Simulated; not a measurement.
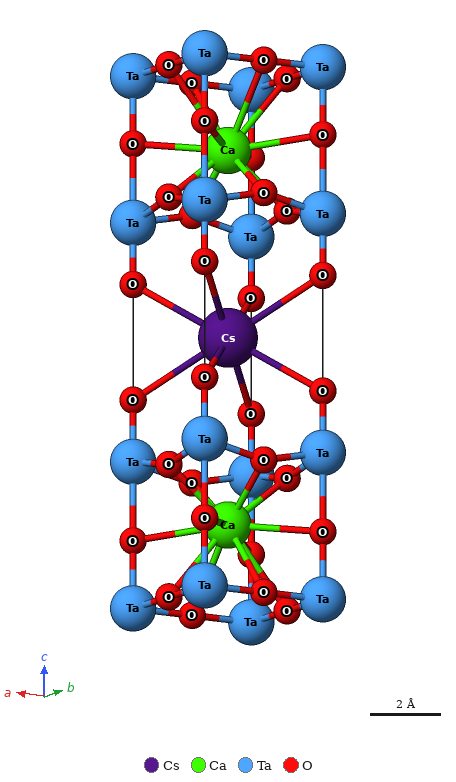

Fig. 1: The structure as given in the input (ball-and-stick view of the cell of the calculation, seen at an oblique angle).

Field-gradient calculation of CsCa2Ta3O10

System: CsCa2Ta3O10 (P4/mmm, 16 atoms in the cell).
Method: DFT, PBE, plane waves, PAW, no spin polarisation.

The structure derives from a Materials Project entry. Figures and captions count atoms from 1; the log counts them from 0 in places.

## Input
```yaml
crystal:
  lattice:
    - [3.950634, 0.0, 0.0]
    - [0.0, 3.950634, 0.0]
    - [0.0, 0.0, 15.513552]
  atoms:
    - { symbol: Cs, position: [0.5, 0.5, 0.5] }
    - { symbol: Ca, position: [0.5, 0.5, 0.851893] }
    - { symbol: Ca, position: [0.5, 0.5, 0.148107] }
    - { symbol: Ta, position: [0.0, 0.0, 0.0] }
    - { symbol: Ta, position: [0.0, 0.0, 0.275438] }
    - { symbol: Ta, position: [0.0, 0.0, 0.724562] }
    - { symbol: O, position: [0.0, 0.0, 0.608635] }
    - { symbol: O, position: [0.0, 0.0, 0.391365] }
    - { symbol: O, position: [0.5, 0.0, 0.751248] }
    - { symbol: O, position: [0.0, 0.5, 0.751248] }
    - { symbol: O, position: [0.5, 0.0, 0.248752] }
    - { symbol: O, position: [0.0, 0.5, 0.248752] }
    - { symbol: O, position: [0.0, 0.5, 0.0] }
    - { symbol: O, position: [0.5, 0.0, 0.0] }
    - { symbol: O, position: [0.0, 0.0, 0.126958] }
    - { symbol: O, position: [0.0, 0.0, 0.873042] }
kpoints:
  mp_grid: { grid: [5, 5, 2] }
scf:
  occupations: { method: fermi_dirac, width: 0.02 }
  initial_density: { chi_scale: 0.0 }
hamiltonian:
  xc: pbe
  pseudopotentials: { kind: paw, frozen_core: stored }
output:
  forces: true
  stress: true
  populations: true
  efg:
    quadrupole_moments_barn: { Cs: -0.00343, Ca: -0.0408, Ta: 3.17, O: -0.02558 }
basis:
  xc_grid: 4
```

Hardware: 1 thread of AMD EPYC (Zen 5), 64 GiB of memory available, shared host.

Launched with:
```bash
dft run input.yaml --threads 1 --pin off --max-ram 3072MiB --backend cpu --events-out ev --progress --plain --runs-dir out
```

## Log
```
Cs, Ta: output.efg is read without spin–orbit coupling, which moves field gradients at and beside such atoms by some per cent and up to a factor of two; PAW files take it under magnetization.noncollinear and magnetization.spin_orbit
Engine: dft, x86_64-unknown-linux-gnu
Pseudopotentials: kind: paw
Pseudopotential: Cs, paw, valence charge 9, recommended cutoff 420 eV (normal), Cs.paw
Pseudopotential: Ca, paw, valence charge 10, recommended cutoff 420 eV (normal), Ca.paw
Pseudopotential: Ta, paw, valence charge 13, recommended cutoff 420 eV (normal), Ta.paw
Pseudopotential: O, paw, valence charge 6, recommended cutoff 420 eV (normal), O.paw
Functional definition: PBE
  parameter kappa = 0.804
  parameter beta = 0.06672455060314922
  exchange = pbe_x(kappa = kappa, mu = beta*pi^2/3)
  correlation = pbe_c(beta = beta)
Crystal: 16 atoms, lattice volume = 242.128 Å³
Basis set: ecut = 420 eV, 4763 PW (Γ), exchange–correlation on 108×108×432 points (64 copies of the dense FFT grid, shifted against one another)
Bands: 80, of which v1, the nominal top of the filled ones, is band 64 counted from 1 (63 counted from 0)
Symmetry: 16 space group operations
Space group: P4/mmm (ITA 123), of the structure as read, at distance tolerance 6.2e-5 Å
k-points: 12 of 50
Non-local potential: Cs, projectors of the file, l = 0: 3, l = 1: 2, l = 2: 2, l = 3: 2
Non-local potential: Ca, projectors of the file, l = 0: 3, l = 1: 2, l = 2: 2
Non-local potential: Ta, projectors of the file, l = 0: 3, l = 1: 2, l = 2: 2, l = 3: 1
Non-local potential: O, projectors of the file, l = 0: 2, l = 1: 2, l = 2: 1
PAW form: soft (Blöchl's): semilocal exchange-correlation on the pseudo side does not see the compensation charge
PAW one-centre angular grid: Cs, 194 points (default); XC on 64 Gauss nodes
PAW one-centre angular grid: Ca, 110 points (default); XC on 64 Gauss nodes
PAW one-centre angular grid: Ta, 590 points (default); XC on 64 Gauss nodes
PAW one-centre angular grid: O, 110 points (default); XC on 64 Gauss nodes
Initial density: superposition of atomic densities (chi_scale 0, normalization cell)
Initial wavefunctions: pseudopotential atomic-orbital guess
Functional: x = pbe(κ = 0.804, μ = 0.2195149727645171), c = pbe(β = 0.06672455060314922)
SCF iter   1: F=—  HF=-44816.633923 eV  |F-HF|=—  |Δ(HF+E_count)|=         —  Δρ=1.66e-1  dr2=7.37e1  ethr=3.10e-3  ⟨swp⟩=8.0  Hψ=4421  notcnv=0  defer=6
preconditioner: auto → Resta (q_TF=auto, 2.453 Å⁻¹)  ε∞=3.4  [insulator: Δε(μ)=6.094 eV  Ē_g=15.383 eV  σ=0.020 eV  W_gap=1.00  n_scr=68 (ndim 8)  ℏωp=23.9 eV  f_vac=0.003  D(μ)=0.00/eV (n_scr^D=0)  ε∞_Penn≈3.4]
SCF iter   2: F=—  HF=-44798.301767 eV  |F-HF|=—  |Δ(HF+E_count)|=    1.83e1  Δρ=7.27e-2  dr2=7.58e0  ethr=3.10e-3  ⟨swp⟩=4.0  Hψ=2436  notcnv=0  defer=115
SCF iter   3: F=—  HF=-44797.205238 eV  |F-HF|=—  |Δ(HF+E_count)|=    1.10e0  Δρ=2.69e-2  dr2=1.27e0  ethr=3.10e-3  ⟨swp⟩=2.7  Hψ=1639  notcnv=0  defer=104
SCF iter   4: F=—  HF=-44797.103592 eV  |F-HF|=—  |Δ(HF+E_count)|=   1.02e-1  Δρ=8.38e-3  dr2=2.86e-1  ethr=9.90e-4  ⟨swp⟩=2.8  Hψ=1386  notcnv=0  defer=104
SCF iter   5: F=—  HF=-44797.083395 eV  |F-HF|=—  |Δ(HF+E_count)|=   2.02e-2  Δρ=3.53e-3  dr2=6.80e-2  ethr=2.23e-4  ⟨swp⟩=2.0  Hψ=1167  notcnv=0  defer=104
SCF iter   6: F=—  HF=-44797.080129 eV  |F-HF|=—  |Δ(HF+E_count)|=   3.27e-3  Δρ=1.21e-3  dr2=6.45e-3  ethr=5.31e-5  ⟨swp⟩=3.9  Hψ=1441  notcnv=0  defer=104
SCF iter   7: F=—  HF=-44797.079292 eV  |F-HF|=—  |Δ(HF+E_count)|=   8.37e-4  Δρ=4.90e-4  dr2=1.11e-3  ethr=5.04e-6  ⟨swp⟩=1.8  Hψ=1330  notcnv=0  defer=104
SCF iter   8: F=—  HF=-44797.079265 eV  |F-HF|=—  |Δ(HF+E_count)|=   2.68e-5  Δρ=1.09e-4  dr2=6.79e-5  ethr=8.70e-7  ⟨swp⟩=2.0  Hψ=1250  notcnv=0  defer=104
SCF iter   9: F=—  HF=-44797.078521 eV  |F-HF|=—  |Δ(HF+E_count)|=   7.44e-4  Δρ=3.89e-5  dr2=2.63e-6  ethr=5.30e-8  ⟨swp⟩=2.0  Hψ=1614  notcnv=0  defer=104
SCF iter  10: F=-44797.078521 eV  HF=-44797.078521 eV  |F-HF|=1.86e-8  |Δ(HF+E_count)|=   8.06e-7  Δρ=6.73e-6  dr2=9.65e-8  ethr=7.81e-11  ⟨swp⟩=16.4  Hψ=6316  notcnv=0
SCF 1 converged in 10 iterations: F = -44797.078521 eV  dr2 = 9.65e-8
  greatest PAW one-centre occupation: 0.999 electrons in one spin orbital (limit 2), on the Ta atom at site 5 (counted from 0), in its partial waves of l = 0
```

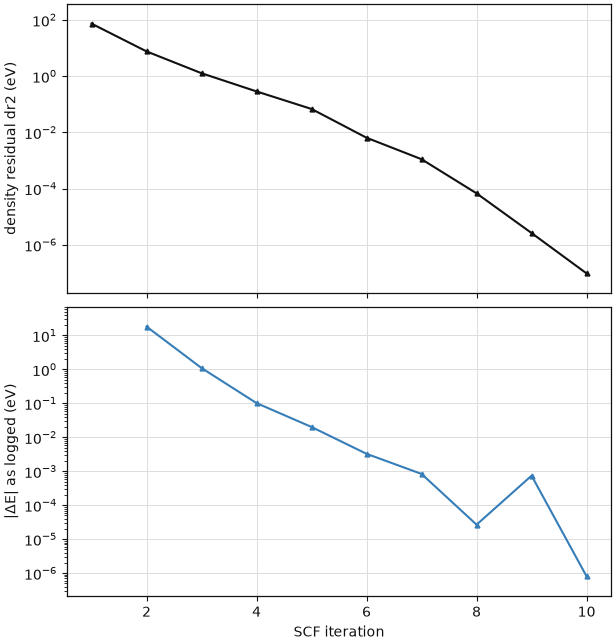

Fig. 2: Convergence of the self-consistent field: density residual dr2 and size of the energy change against the SCF iteration. The residual falls at every step.

```
SCF converged after 10 iterations
Free energy (F): -44797.078521 eV
Harris-Foulkes:  -44797.078521 eV  (|F-HF|=1.86e-8)
Internal energy: -44797.078521 eV  (E = F + TS)
E sigma→0 (E₀):  -44797.078521 eV
Fermi energy:    8.407296 eV
--- Per-component energies (eV) ---
  E_band       = -1027.814350
  E_kinetic    = 3538.240251
  E_local      = -13178.829968  (includes V_loc(G=0)·N_el)
  E_nonlocal   = 679.145861
  E_hartree    = 5401.279654
  E_xc         = -1842.829061
  E_vxc        = -2023.008416  (∫ρ·V_xc dr)
  E_paw        = -33554.232956  (= ΣΔE_a)
  E_vpaw       = -845.946328  (= ΣTr[D̂ρ^β])
  E_aug_tail   = 0.024686  (compensation charges beyond the density's cutoff)
  E_ewald      = -5839.876989
  E_smearing   = -0.000000  (= −TS)
  E_closure    = -0.000000  (closes the sum)
  Σ components = -44797.078521   (vs F -44797.078521, Δ=0.00e0)
--- Forces (eV/Å), atoms counted from 1 ---
  atom   1  Cs     0.00000000     0.00000000     0.00000000
  atom   2  Ca     0.00000000     0.00000000    -0.03075900
  atom   3  Ca     0.00000000     0.00000000     0.03075900
  atom   4  Ta    -0.00000000    -0.00000000     0.00000000
  atom   5  Ta    -0.00000000     0.00000000     0.24578853
  atom   6  Ta    -0.00000000     0.00000000    -0.24578853
  atom   7  O      0.00000000     0.00000000     0.32401109
  atom   8  O      0.00000000     0.00000000    -0.32401109
  atom   9  O      0.00000000     0.00000000     0.00025293
  atom  10  O      0.00000000     0.00000000     0.00025293
  atom  11  O      0.00000000     0.00000000    -0.00025293
  atom  12  O      0.00000000     0.00000000    -0.00025293
  atom  13  O      0.00000000     0.00000000     0.00000000
  atom  14  O      0.00000000    -0.00000000     0.00000000
  atom  15  O      0.00000000     0.00000000    -0.09626025
  atom  16  O      0.00000000     0.00000000     0.09626025
  max |Σ_I F_I| component: 1.39e-17 eV/Å
--- Stress (GPa, compression-positive) ---
       -0.682642       0.000000       0.000000
        0.000000      -0.682642       0.000000
        0.000000       0.000000      -1.182024
  P = ⅓ Tr σ = -0.8491 GPa (-8.491 kbar)
--- PAW observables at the nuclei: V_zz in 10²¹ V/m², potentials from the cell's mean, atoms counted from 1 ---
  atom   1  Cs V_zz =    +0.823285   η = 0.0000   by run symmetry: allowed   C_q = -0.0683 MHz
            electrostatic potential = -9377.878075 V   contact ρ = none
  atom   2  Ca V_zz =    +1.029856   η = 0.0000   by run symmetry: allowed   C_q = -1.0160 MHz
            electrostatic potential = -2216.326223 V   contact ρ = none
  atom   3  Ca V_zz =    +1.029856   η = 0.0000   by run symmetry: allowed   C_q = -1.0160 MHz
            electrostatic potential = -2216.326223 V   contact ρ = none
  atom   4  Ta V_zz =    -8.846743   η = 0.0000   by run symmetry: allowed   C_q = -678.1051 MHz
            electrostatic potential = -14486.262162 V   contact ρ = none
  atom   5  Ta V_zz =    -7.043659   η = 0.0000   by run symmetry: allowed   C_q = -539.8983 MHz
            electrostatic potential = -14486.153229 V   contact ρ = none
  atom   6  Ta V_zz =    -7.043659   η = 0.0000   by run symmetry: allowed   C_q = -539.8983 MHz
            electrostatic potential = -14486.153229 V   contact ρ = none
  atom   7  O  V_zz =    -4.006963   η = 0.0000   by run symmetry: allowed   C_q = +2.4784 MHz
            electrostatic potential = -625.569043 V   contact ρ = none
  atom   8  O  V_zz =    -4.006963   η = 0.0000   by run symmetry: allowed   C_q = +2.4784 MHz
            electrostatic potential = -625.569043 V   contact ρ = none
  atom   9  O  V_zz =    -3.380695   η = 0.9739   by run symmetry: allowed   C_q = +2.0910 MHz
            electrostatic potential = -624.737223 V   contact ρ = none
  atom  10  O  V_zz =    -3.380695   η = 0.9739   by run symmetry: allowed   C_q = +2.0910 MHz
            electrostatic potential = -624.737223 V   contact ρ = none
  atom  11  O  V_zz =    -3.380695   η = 0.9739   by run symmetry: allowed   C_q = +2.0910 MHz
            electrostatic potential = -624.737223 V   contact ρ = none
  atom  12  O  V_zz =    -3.380695   η = 0.9739   by run symmetry: allowed   C_q = +2.0910 MHz
            electrostatic potential = -624.737223 V   contact ρ = none
  atom  13  O  V_zz =    -1.175179   η = 0.4072   by run symmetry: allowed   C_q = +0.7269 MHz
            electrostatic potential = -624.805827 V   contact ρ = none
  atom  14  O  V_zz =    -1.175179   η = 0.4072   by run symmetry: allowed   C_q = +0.7269 MHz
            electrostatic potential = -624.805827 V   contact ρ = none
  atom  15  O  V_zz =    -0.056129   η = 0.0000   by run symmetry: allowed   C_q = +0.0347 MHz
            electrostatic potential = -625.394943 V   contact ρ = none
  atom  16  O  V_zz =    -0.056129   η = 0.0000   by run symmetry: allowed   C_q = +0.0347 MHz
            electrostatic potential = -625.394943 V   contact ρ = none
--- Band table (eV; the first three rows and the last of 12) ---
  k-point 0: bands = ["-59.9713", "-59.9199", "-59.9199", "-31.8598", "-31.8596", "-26.5948", "-26.5948", "-26.5347", "-26.5266", "-26.5080", "-26.5026", "-26.5026", "-26.5026", "-26.5026", "-13.0398", "-13.0078", "-12.8096", "-12.8096", "-12.8092", "-12.8092", "-12.0707", "-10.5234", "-10.1855", "-10.1308", "-9.9016", "-9.6923", "-9.6916", "-9.0105", "-8.4889", "-8.1372", "-8.0472", "1.1187", "1.6361", "1.6361", "2.7816", "3.6903", "3.6903", "3.7244", "3.7244", "3.7459", "4.5230", "4.5913", "4.5913", "5.0450", "5.1047", "5.1957", "5.3218", "5.3218", "5.4656", "5.6348", "5.6711", "5.6711", "5.7361", "5.7361", "5.7651", "6.1600", "6.1600", "6.3824", "6.3824", "6.3834", "6.3834", "6.6831", "6.6831", "6.8994", "9.5442", "9.7293", "9.7619", "11.1795", "11.1795", "12.1001", "12.7030", "12.7030", "12.8078", "12.8713", "12.8713", "12.9740", "13.1779", "13.3064", "13.3559", "13.3941"]
  k-point 1: bands = ["-59.9713", "-59.9199", "-59.9199", "-31.8598", "-31.8596", "-26.5948", "-26.5948", "-26.5347", "-26.5265", "-26.5080", "-26.5026", "-26.5026", "-26.5026", "-26.5026", "-13.0398", "-13.0078", "-12.8096", "-12.8096", "-12.8092", "-12.8092", "-12.0707", "-10.5239", "-10.1837", "-10.1322", "-9.9016", "-9.6923", "-9.6916", "-9.0109", "-8.4844", "-8.1519", "-8.0365", "1.1134", "1.6361", "1.6361", "2.8455", "3.6424", "3.6949", "3.6949", "3.7197", "3.7197", "4.5187", "4.5914", "4.5914", "5.0768", "5.1041", "5.1959", "5.3035", "5.3247", "5.3247", "5.6262", "5.6262", "5.7655", "5.7916", "5.7916", "5.9522", "6.1582", "6.1582", "6.3151", "6.3151", "6.4413", "6.4413", "6.6813", "6.6813", "6.7488", "9.5443", "9.7291", "9.7621", "11.1799", "11.1799", "12.2677", "12.6142", "12.7052", "12.7052", "12.8689", "12.8689", "12.9131", "13.0107", "13.1937", "13.2267", "13.4984"]
  k-point 2: bands = ["-59.9711", "-59.9197", "-59.9197", "-31.8580", "-31.8578", "-26.6318", "-26.5933", "-26.5384", "-26.5370", "-26.5303", "-26.5231", "-26.5061", "-26.5013", "-26.5013", "-13.0105", "-12.9904", "-12.8816", "-12.8673", "-12.8065", "-12.8059", "-12.0268", "-10.3172", "-10.0277", "-10.0145", "-9.6735", "-9.5364", "-9.5328", "-8.9891", "-8.4723", "-8.1479", "-8.0270", "1.1128", "1.2384", "1.6931", "2.8444", "2.8863", "2.9854", "3.6826", "3.7206", "3.7583", "3.8296", "3.9639", "4.4704", "4.9455", "4.9540", "5.0339", "5.1901", "5.1912", "5.2076", "5.4453", "5.5590", "5.5933", "5.5937", "5.6757", "5.6758", "5.6801", "6.0935", "6.2258", "6.2577", "6.2614", "6.4552", "6.4965", "6.6259", "6.9068", "10.5377", "10.5405", "10.6556", "11.2278", "11.5038", "12.1350", "12.4209", "12.7115", "12.7463", "12.9020", "13.1256", "13.2717", "13.3940", "13.4761", "13.6742", "13.8253"]
  k-point 11: bands = ["-59.9704", "-59.9188", "-59.9188", "-31.8506", "-31.8503", "-26.6867", "-26.6866", "-26.5841", "-26.5841", "-26.5838", "-26.5838", "-26.5263", "-26.5179", "-26.4995", "-12.9482", "-12.9429", "-12.9310", "-12.9272", "-12.8980", "-12.8873", "-11.8565", "-9.2096", "-9.1063", "-9.0920", "-9.0472", "-9.0381", "-8.9756", "-8.9585", "-8.5255", "-8.1032", "-8.0180", "0.7507", "0.7637", "1.3009", "1.8799", "1.9013", "2.0505", "2.1238", "2.3926", "2.4313", "2.4421", "2.7397", "2.8139", "3.1286", "3.1674", "3.2775", "4.1370", "4.1619", "4.1837", "4.4444", "4.6150", "5.8385", "5.8452", "5.9610", "6.3197", "6.4577", "6.4903", "6.6225", "6.6361", "6.6769", "6.7294", "6.8798", "7.1578", "7.2427", "12.3989", "12.4205", "12.5714", "12.6074", "12.7224", "12.7739", "12.9822", "13.1463", "13.1940", "13.4023", "13.5336", "13.6665", "13.7500", "13.7950", "14.1159", "14.1359"]
--- Löwdin populations: 16 sites ---
  site symbol       q [e]
     0     Cs      8.1565
     1     Ca      8.2846
     2     Ca      8.2846
     3     Ta     11.4539
     4     Ta     11.3640
     5     Ta     11.3640
     6      O      6.7091
     7      O      6.7091
     8      O      6.8351
     9      O      6.8351
    10      O      6.8351
    11      O      6.8351
    12      O      6.7920
    13      O      6.7920
    14      O      6.9064
    15      O      6.9064
  spilling = 0.007321 (of n_electrons = 128.000000)
```

## File populations.tsv
```
# site	symbol	l	j	q
# orbitals = lowdin
# n_electrons = 128.000000
# spilling = 0.007321
0	Cs	0_5S	-	1.935337
0	Cs	0_6S	-	0.260399
0	Cs	1_5P	-	5.960737
1	Ca	0_3S	-	1.989417
1	Ca	0_4S	-	0.305213
1	Ca	1_3P	-	5.990005
2	Ca	0_3S	-	1.989417
2	Ca	0_4S	-	0.305213
2	Ca	1_3P	-	5.990005
3	Ta	0_5S	-	1.963074
3	Ta	0_6S	-	0.494746
3	Ta	1_5P	-	5.984362
3	Ta	2_5D	-	3.011672
4	Ta	0_5S	-	1.964104
4	Ta	0_6S	-	0.466613
4	Ta	1_5P	-	5.977473
4	Ta	2_5D	-	2.955793
5	Ta	0_5S	-	1.964104
5	Ta	0_6S	-	0.466613
5	Ta	1_5P	-	5.977473
5	Ta	2_5D	-	2.955793
6	O	0_2S	-	1.806509
6	O	1_2P	-	4.902580
7	O	0_2S	-	1.806509
7	O	1_2P	-	4.902580
8	O	0_2S	-	1.749195
8	O	1_2P	-	5.085864
9	O	0_2S	-	1.749195
9	O	1_2P	-	5.085864
10	O	0_2S	-	1.749195
10	O	1_2P	-	5.085864
11	O	0_2S	-	1.749195
11	O	1_2P	-	5.085864
12	O	0_2S	-	1.739726
12	O	1_2P	-	5.052302
13	O	0_2S	-	1.739726
13	O	1_2P	-	5.052302
14	O	0_2S	-	1.788530
14	O	1_2P	-	5.117884
15	O	0_2S	-	1.788530
15	O	1_2P	-	5.117884
```

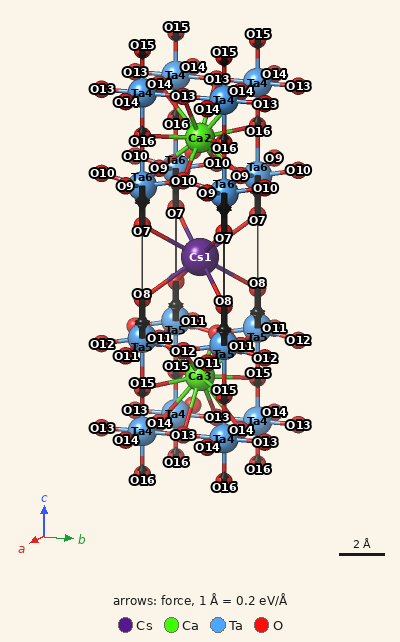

Fig. 3: Forces on the atoms as black arrows (ball-and-stick view of the cell of the calculation, seen slightly off an axis; bonded neighbours outside the cell are drawn too; atoms are numbered from 1 in the order of the input). The largest act on O7, O8 (0.32 eV/Å); Ta5, Ta6 (0.25 eV/Å). The geometry is not a stationary point of this energy.

## Key numbers

| quantity | value |
| --- | --- |
| outcome | converged |
| space group (tolerance 0.01 Å) | P4/mmm (123) |
| electrons treated | 128 |
| free energy | −44797.0785 eV |
| Fermi energy | 8.407 eV |
| gap on the k-point mesh | 2.30 eV |
| pressure | −0.85 GPa |
| field gradient V_zz (10²¹ V/m²) | Cs 0.82, Ca 1.03, Ca 1.03, Ta −8.85, Ta −7.04, Ta −7.04, O −4.01, O −4.01 (the first 8 of 16 sites) |
| largest force (length of the vector), held atoms and coordinates included | 0.324 eV/Å |
| wall time | 8.5 s |
| peak memory | 0.76 GiB |

## Notes

Settings chosen away from the usual ones: scf.initial_density.chi_scale = 0.0, basis.xc_grid = 4. The program warns: the field gradients leave out spin–orbit coupling. Spin–orbit coupling is left out, which matters for Ta.
